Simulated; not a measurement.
# Ta2C: single points about a listed cell, part 2 of 2

How do energy, forces, pressure and gap of Ta2C change under moves of single atoms, random distortions, further strains and shifts, swapped elements, distortions that keep the symmetry? Each case is one self-consistent run.

DFT PBEsol, scalar-relativistic, plane waves, PAW. The steps go on from the part before.

### Step 5. A change within the space group

Against the listed cell: strain xx, yy, zz, yz, xz, xy = -0.8, -0.8, -9.8, +0.0, +0.0, +0.0 %; atoms moved by 0.03 Å root mean square, at most 0.04 Å.

The input, input.yaml:

```yaml
crystal:
  lattice:
    - [3.0807118804, 0.0, 0.0]
    - [-1.5403559402, 2.6679747502, 0.0]
    - [0.0, 0.0, 4.461108696]
  atoms:
    - { symbol: Ta, position: [0.3333333333, 0.6666666667, 0.2445819016] }
    - { symbol: Ta, position: [0.6666666667, 0.3333333333, 0.7554180984] }
    - { symbol: C, position: [0.0, 0.0, 0.0] }
basis:
  ecutwfc: 420
kpoints:
  mp_grid: { grid: [15, 15, 8] }
hamiltonian:
  xc: pbesol
scf:
  occupations: { method: gaussian, width: 0.1 }
output:
  forces: true
  stress: true
  eigenvalues: true
  populations: true
```

The program printed, shortened:

```text
Warning: RAYON_NUM_THREADS=1 ignored (pool sized by the plan → 1); use --threads N
[...]
Pseudopotentials: kind: paw
Pseudopotential: Ta, paw, valence charge 13, recommended cutoff 420 eV (normal), Ta.paw
Pseudopotential: C, paw, valence charge 4, recommended cutoff 420 eV (normal), C.paw
Functional definition: PBEsol
[...]
Crystal: 3 atoms, lattice volume = 36.667 Å³
Basis set: ecut = 420 eV, 723 PW (Γ), exchange–correlation on 48×48×60 points (8 copies of the dense FFT grid, shifted against one another)
Bands: 19, of which v1, the nominal top of the filled ones, is band 15 counted from 1 (14 counted from 0)
Symmetry: 12 space group operations
Space group: P-3m1 (ITA 164), of the structure as read, at distance tolerance 3.3e-5 Å
k-points: 192 of 1800
[...]
SCF iter   1: F=—  HF=-19860.769443 eV  |F-HF|=—  |Δ(HF+E_count)|=         —  Δρ=8.61e-3  dr2=1.99e-2  ethr=1.77e-3  ⟨swp⟩=5.3  Hψ=17026  notcnv=0
[...]
Free energy (F): -19860.763777 eV
[...]
E sigma→0 (E₀):  -19860.760468 eV
Entropy (-TS):   -0.006619 eV (-2.206 meV/atom)
Fermi energy:    20.654919 eV
[...]
--- Forces (eV/Å), atoms counted from 1 ---
  atom   1  Ta     0.00000000     0.00000000     2.85815677
  atom   2  Ta    -0.00000000    -0.00000000    -2.85815677
  atom   3  C     -0.00000000     0.00000000     0.00000000
[...]
--- Stress (GPa, compression-positive) ---
       32.021670       0.000000       0.000000
        0.000000      32.021670       0.000000
        0.000000       0.000000      68.572227
  P = ⅓ Tr σ = 44.2052 GPa (442.052 kbar)
--- Band table (eV; the first three rows and the last of 192) ---
  k-point 0: bands = ["-46.4882", "-46.3162", "-13.9302", "-12.9248", "-12.9248", "-12.6637", "-12.6637", "-12.3673", "7.4847", "13.4453", "16.0992", "16.0992", "18.6489", "21.1014", "21.1014", "21.6953", "21.6953", "21.9146", "23.8346"]
[...]
--- Löwdin populations: 3 sites ---
  site symbol       q [e]
     0     Ta     12.5816
     1     Ta     12.5816
     2      C      4.6735
  spilling = 0.005443 (of n_electrons = 30.000000)
```

Wall time 4.3 s (1 thread of an x86-64 CPU, shared host); peak memory 0.44 GiB.

By site:

| atom | Löwdin electrons |
| --- | --- |
| Ta1 | 12.58 |
| Ta2 | 12.58 |
| C3 | 4.67 |

The Löwdin counts miss 0.16 of the 30 electrons, which the atomic orbitals do not span, so they are no charges.

### Step 6. Substitution of an element, cell strained: Ta → Au, first probe

The change: Au takes all sites of Ta, and lengths are scaled by 0.902 as a first guess of the size; strain xx, yy, zz, yz, xz, xy = +0.2, +0.2, +6.2, +0.0, +0.0, +0.0 %; atoms moved by 0.03 Å root mean square, at most 0.04 Å.

The input, input.yaml:

```yaml
crystal:
  lattice:
    - [2.8064659225, 0.0, 0.0]
    - [-1.4032329612, 2.4304707837, 0.0]
    - [0.0, 0.0, 4.7372019999]
  atoms:
    - { symbol: Au, position: [0.3333333333, 0.6666666667, 0.2445819016] }
    - { symbol: Au, position: [0.6666666667, 0.3333333333, 0.7554180984] }
    - { symbol: C, position: [0.0, 0.0, 0.0] }
basis:
  ecutwfc: 420
kpoints:
  mp_grid: { grid: [9, 9, 4] }
hamiltonian:
  xc: pbesol
scf:
  occupations: { method: gaussian, width: 0.1 }
output:
  forces: true
  stress: true
  eigenvalues: true
```

The program printed, shortened:

```text
Warning: RAYON_NUM_THREADS=1 ignored (pool sized by the plan → 1); use --threads N
[...]
[... 1 set-up line as earlier in the session ...]
Pseudopotential: Au, paw, valence charge 19, recommended cutoff 420 eV (normal), Au.paw
[... 2 set-up lines as earlier in the session ...]
[...]
Crystal: 3 atoms, lattice volume = 32.313 Å³
Basis set: ecut = 420 eV, 651 PW (Γ), exchange–correlation on 40×40×64 points (8 copies of the dense FFT grid, shifted against one another)
Bands: 26, of which v1, the nominal top of the filled ones, is band 21 counted from 1 (20 counted from 0)
[... 1 set-up line as earlier in the session ...]
Space group: P-3m1 (ITA 164), of the structure as read, at distance tolerance 3.2e-5 Å
k-points: 43 of 324
[...]
SCF iter   1: F=—  HF=-26253.269186 eV  |F-HF|=—  |Δ(HF+E_count)|=         —  Δρ=1.14e-2  dr2=4.08e-2  ethr=1.77e-3  ⟨swp⟩=5.5  Hψ=4381  notcnv=0
[...]
SCF iter   7: F=-26253.259059 eV  HF=-26253.259059 eV  |F-HF|=2.88e-9  |Δ(HF+E_count)|=   6.38e-9  Δρ=5.54e-6  dr2=1.05e-8  ethr=2.38e-10  ⟨swp⟩=7.3  Hψ=4369  notcnv=0
[...]
SCF converged after 7 iterations
Free energy (F): -26253.259059 eV
[...]
E sigma→0 (E₀):  -26253.255191 eV
Entropy (-TS):   -0.007737 eV (-2.579 meV/atom)
Fermi energy:    27.014312 eV
[...]
--- Forces (eV/Å), atoms counted from 1 ---
  atom   1  Au     0.00000000    -0.00000000     7.77734918
  atom   2  Au    -0.00000000     0.00000000    -7.77734918
  atom   3  C      0.00000000     0.00000000     0.00000000
[...]
--- Stress (GPa, compression-positive) ---
      116.367169      -0.000000       0.000000
       -0.000000     116.367169      -0.000000
        0.000000      -0.000000     110.933185
  P = ⅓ Tr σ = 114.5558 GPa (1145.558 kbar)
--- Band table (eV; the first three rows and the last of 43) ---
[... band rows left out ...]
[...]
```

Wall time 1 s (1 thread of an x86-64 CPU, shared host); peak memory 0.37 GiB.

### Step 7. One element swapped, cell strained: Ta → Au

Changes to input.yaml since step 6:

```diff
@@ -12,3 +12,3 @@
 kpoints:
-  mp_grid: { grid: [9, 9, 4] }
+  mp_grid: { grid: [18, 18, 10] }
 hamiltonian:
```

The program printed, shortened:

```text
Warning: RAYON_NUM_THREADS=1 ignored (pool sized by the plan → 1); use --threads N
[...]
[... 4 set-up lines as earlier in the session ...]
[...]
Crystal: 3 atoms, lattice volume = 32.313 Å³
Basis set: ecut = 420 eV, 651 PW (Γ), exchange–correlation on 40×40×64 points (8 copies of the dense FFT grid, shifted against one another)
Bands: 26, of which v1, the nominal top of the filled ones, is band 21 counted from 1 (20 counted from 0)
[... 2 set-up lines as earlier in the session ...]
k-points: 330 of 3240
[...]
SCF iter   1: F=—  HF=-26253.266468 eV  |F-HF|=—  |Δ(HF+E_count)|=         —  Δρ=1.11e-2  dr2=4.08e-2  ethr=1.77e-3  ⟨swp⟩=5.4  Hψ=33373  notcnv=0
[...]
SCF iter   7: F=-26253.256276 eV  HF=-26253.256276 eV  |F-HF|=3.55e-9  |Δ(HF+E_count)|=   9.29e-9  Δρ=5.92e-6  dr2=1.21e-8  ethr=2.38e-10  ⟨swp⟩=7.4  Hψ=33897  notcnv=0
[...]
SCF converged after 7 iterations
Free energy (F): -26253.256276 eV
[...]
E sigma→0 (E₀):  -26253.253133 eV
Entropy (-TS):   -0.006286 eV (-2.095 meV/atom)
Fermi energy:    26.992104 eV
[...]
--- Forces (eV/Å), atoms counted from 1 ---
  atom   1  Au     0.00000000    -0.00000000     7.75163954
  atom   2  Au    -0.00000000     0.00000000    -7.75163954
  atom   3  C      0.00000000    -0.00000000     0.00000000
[...]
--- Stress (GPa, compression-positive) ---
      117.254191      -0.000000       0.000000
       -0.000000     117.254191      -0.000000
        0.000000      -0.000000     110.421210
  P = ⅓ Tr σ = 114.9765 GPa (1149.765 kbar)
--- Band table (eV; the first three rows and the last of 330) ---
[... band rows left out ...]
[...]
```

Run time: 5.8 s. Hardware: 1 thread of an x86-64 CPU, shared host; peak memory 0.53 GiB.

### Step 8. A single atom displaced

Against the listed cell: atom 3 (C) moved by 0.23 Å.

The input, input.yaml:

```yaml
crystal:
  lattice:
    - [3.1059007354, 0.0, 0.0]
    - [-1.5529503677, 2.6897889385, 0.0]
    - [0.0, 0.0, 4.9464]
  atoms:
    - { symbol: Ta, position: [0.3333333333, 0.6666666667, 0.25201] }
    - { symbol: Ta, position: [0.6666666667, 0.3333333333, 0.74799] }
    - { symbol: C, position: [0.0, 0.0, 0.0454876274] }
basis:
  ecutwfc: 420
kpoints:
  mp_grid: { grid: [15, 15, 8] }
hamiltonian:
  xc: pbesol
scf:
  occupations: { method: gaussian, width: 0.1 }
output:
  forces: true
  stress: true
  eigenvalues: true
```

The program printed, shortened:

```text
Warning: RAYON_NUM_THREADS=1 ignored (pool sized by the plan → 1); use --threads N
[...]
[... 4 set-up lines as earlier in the session ...]
[...]
Crystal: 3 atoms, lattice volume = 41.323 Å³
Basis set: ecut = 420 eV, 809 PW (Γ), exchange–correlation on 48×48×72 points (8 copies of the dense FFT grid, shifted against one another)
Bands: 19, of which v1, the nominal top of the filled ones, is band 15 counted from 1 (14 counted from 0)
Symmetry: 6 space group operations
Space group: P3m1 (ITA 156), of the structure as read, at distance tolerance 3.5e-5 Å
k-points: 192 of 1800 (time reversal used)
[...]
SCF iter   1: F=—  HF=-19861.242727 eV  |F-HF|=—  |Δ(HF+E_count)|=         —  Δρ=6.64e-3  dr2=2.31e-2  ethr=1.77e-3  ⟨swp⟩=5.2  Hψ=16814  notcnv=0
[...]
SCF iter   6: F=-19861.236931 eV  HF=-19861.236931 eV  |F-HF|=1.21e-8  |Δ(HF+E_count)|=   7.61e-8  Δρ=5.61e-6  dr2=1.97e-8  ethr=3.33e-10  ⟨swp⟩=5.7  Hψ=15719  notcnv=0
[...]
SCF converged after 6 iterations
Free energy (F): -19861.236931 eV
[...]
E sigma→0 (E₀):  -19861.235242 eV
Entropy (-TS):   -0.003379 eV (-1.126 meV/atom)
Fermi energy:    18.338133 eV
[...]
--- Forces (eV/Å), atoms counted from 1 ---
  atom   1  Ta     0.00000000     0.00000000     2.29122570
  atom   2  Ta     0.00000000    -0.00000000     1.53018795
  atom   3  C     -0.00000000    -0.00000000    -3.82142842
[...]
--- Stress (GPa, compression-positive) ---
        1.602818      -0.000000       0.000000
       -0.000000       1.602818      -0.000000
        0.000000       0.000000      -0.176437
  P = ⅓ Tr σ = 1.0097 GPa (10.097 kbar)
--- Band table (eV; the first three rows and the last of 192) ---
  k-point 0: bands = ["-49.4850", "-49.2657", "-16.4133", "-15.7377", "-15.7377", "-15.6108", "-15.6108", "-15.5258", "5.3521", "11.4544", "14.4351", "14.4351", "15.2930", "18.0120", "18.8846", "18.8846", "19.4627", "19.4627", "20.8969"]
[...]
```

Run time: 5.7 s. Hardware: 1 thread of an x86-64 CPU, shared host; peak memory 0.49 GiB.

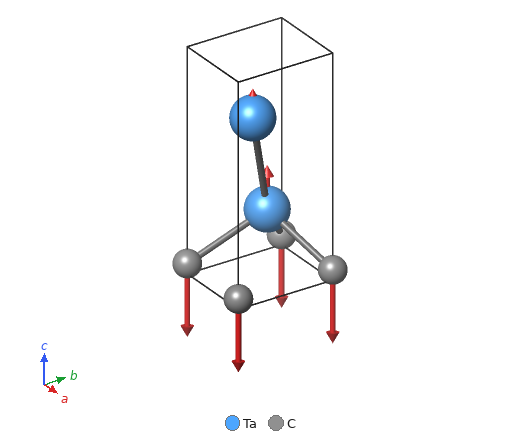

The distorted cell with the forces as red arrows; the longest stands for 3.82 eV/Å.

### Step 9. Summary of results

This closing draws on all 2 parts.

```
step                                         case  energy (meV/atom)  pressure (GPa)  largest force (eV/Å)  gap on the mesh (eV)
   2         a distortion that keeps the symmetry               +0.0           -23.6                  0.64                  0.00
   3              a change within the space group              +20.3           -16.2                  1.79                  0.00
   4       random moves and strain, cell strained            -128.9*           -15.3                  1.00                  0.00
   5              a change within the space group             +123.9            44.2                  2.86                  0.00
   7  one element swapped, cell strained: Ta → Au                n/a           115.0                  7.75                  0.00
   8                      a single atom displaced              -34.3             1.0                  3.82                  0.00
```

Energies are counted from step 2, with the smearing taken to zero; a star marks another k mesh, which can shift energies by itself, so starred rows don't rank against the others. Other atoms or functionals have another zero of energy (n/a). A gap of 0.00 means none on the mesh at this level.

**Reading.** Among the distorted cells of the listed formula and level the largest force, 3.82 eV/Å, acts on C3 in step 8. The pressure is 44.2 GPa in the smallest cell and -23.6 GPa in the largest; between them shape and moved atoms count too. The distorted cells of the listed formula and level show no gap on the mesh. Spin-orbit coupling is left out for Au, Ta.
